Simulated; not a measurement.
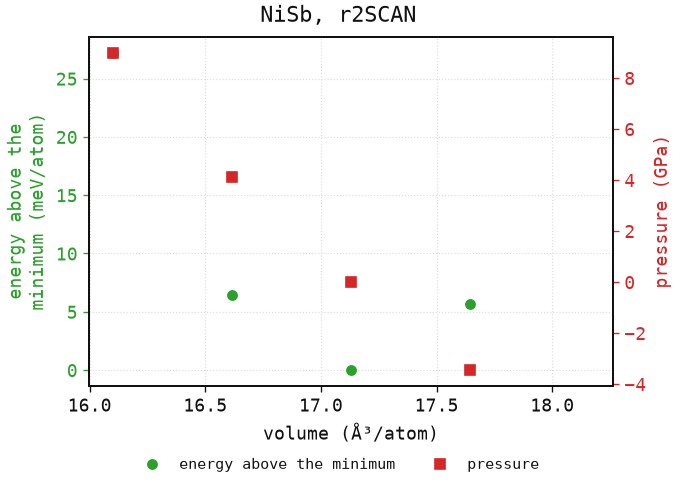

The picture above shows the energy above the minimum and pressure against volume for NiSb, space group P6_3/mmc (No. 194).

Cell as given: a = 3.931 Å, b = 3.931 Å, c = 5.120 Å, α = 90.00°, β = 90.00°, γ = 120.00°; 4 atoms.

Method: third-order Birch-Murnaghan fit to density functional energies at scaled volumes of the given relaxed cell, shape and atoms relaxed at each volume; energies count from the fitted minimum; plane waves with PAW datasets, Γ-centred k mesh. Level: r2SCAN, no spin polarisation.

wave cutoff 500 eV; k mesh 12×12×8; occupations Gaussian; smearing width 0.1 eV.

The point at volume 18.158 Å³/atom is left out of the plot. What does the calculation give there?

| volume (Å³/atom) | energy above the minimum (meV/atom) | pressure (GPa) |
| --- | --- | --- |
| 18.158 | 21.5 | −6.32 |

Limits of the calculation: no spin polarisation, a magnetic state may lie lower.

Wall times with 4 atoms in the input, where recorded: r2SCAN fixed-volume relaxation (4 runs), 63 to 87 s each; r2SCAN cell relaxation, 1.9 min. They ran on one thread of Arm Neoverse V2. Each time covers all that its run computed. The hosts were shared with other jobs. The program was a development build.
